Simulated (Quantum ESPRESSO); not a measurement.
# Vibrational spectrum of crystalline Sr

Sr in the cubic space group Im3̄m, a = 4.579 Å. Frequencies computed with LDA in Quantum ESPRESSO from force constants that density-functional perturbation theory gave on 4 × 4 × 4 wavevectors (a plane-wave cutoff of 925 eV and 12 × 12 × 12 k-points), at the computed lattice constants. The density of states is smoothed a little.

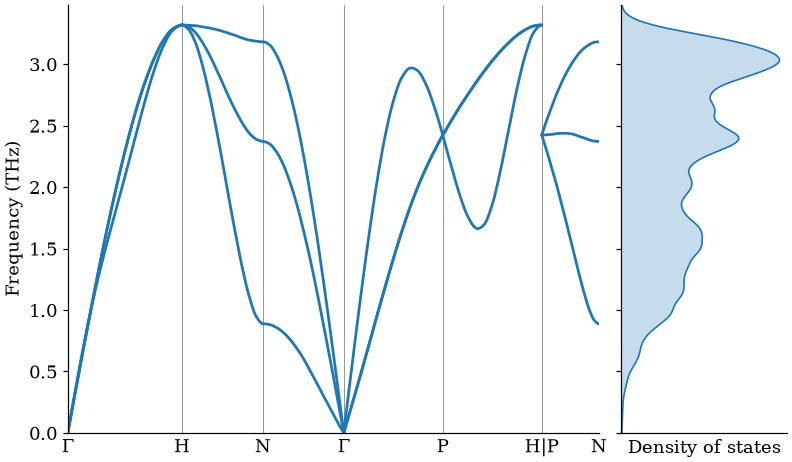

One atom in the primitive cell leaves just the three acoustic branches. Along Γ–P, for example, the two lowest branches coincide: they are the transverse acoustic pair, which reaches 2.42 THz at P. With these modes the heat capacity at 300 K is 99 % of the Dulong–Petit value.

| point | frequencies (THz) |
| --- | --- |
| Γ | 0.00 (3×) |
| H | 3.32 (3×) |
| N | 0.89, 2.37, 3.18 |
| P | 2.42 (3×) |

This is not the usual form of Sr, which has the space group Fm3̄m.

Measured cost of this study's runs, whether or not they are used above (LDA, Sr, 1 atom, k-mesh 12×12×12, cutoff 68 Ry, q-mesh 4×4×4), on shared hosts:

| program | run | hardware | wall time |
| --- | --- | --- | --- |
| Quantum ESPRESSO's ph.x | phonons by linear response | 4 MPI ranks of Arm Neoverse V2 | 32 min |
| Quantum ESPRESSO's matdyn.x | phonon dispersion | 1 thread of Arm Neoverse V2 | 0.47 s |

Each time is that of one step. Some steps read the files of earlier runs, which need not all be listed here.

[This study's Quantum ESPRESSO runs used version 7.5.]
